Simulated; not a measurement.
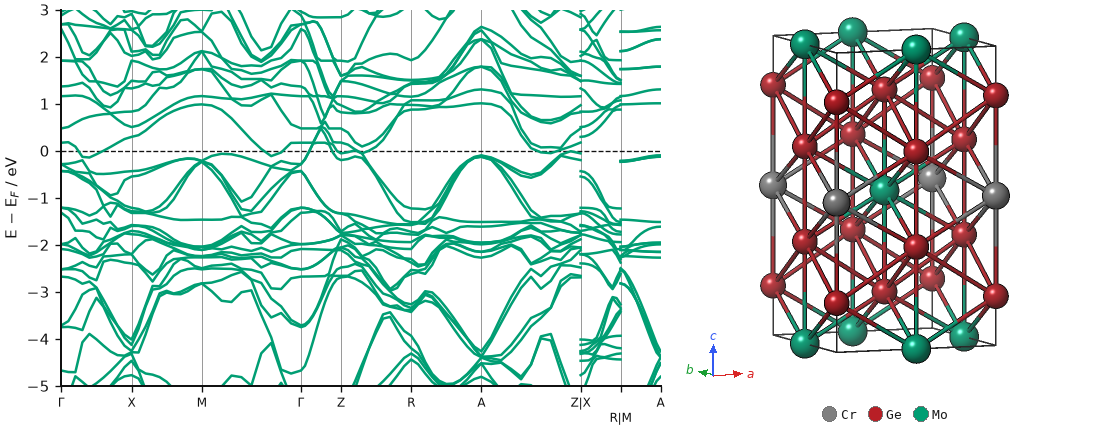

Describe the figure.

Band structure of CrGe₈Mo₃, space group P4/mmm, 12 atoms in the cell, beside the structure. DFT PBE, scalar-relativistic, plane waves, PAW, no spin polarisation, 8×8×6 k mesh, 420 eV cutoff, Gaussian smearing of 0.1 eV. Energies are counted from the Fermi level.

A metal: 3 bands cross the Fermi level along this path. The last band that the electron count would fill rises to 0.48 eV above the Fermi level between Γ and Z, leaving holes there, and the next band dips to 0.14 eV below it between Γ and X, holding electrons: an overlap of 0.62 eV. At Γ the nearest levels lie 0.28 eV below and 0.17 eV above the Fermi level.

The run has no spin polarisation, so a magnetic state may lie lower. The structure is an invented one, so it need not be a known or stable phase.

The PBE single point behind this (12 atoms in its input) took 9.2 min of wall time on one thread of Intel Xeon at 2.5 GHz (Skylake/Cascade Lake), with a peak memory of 1.5 GiB. The host was shared, and the program was a development build.
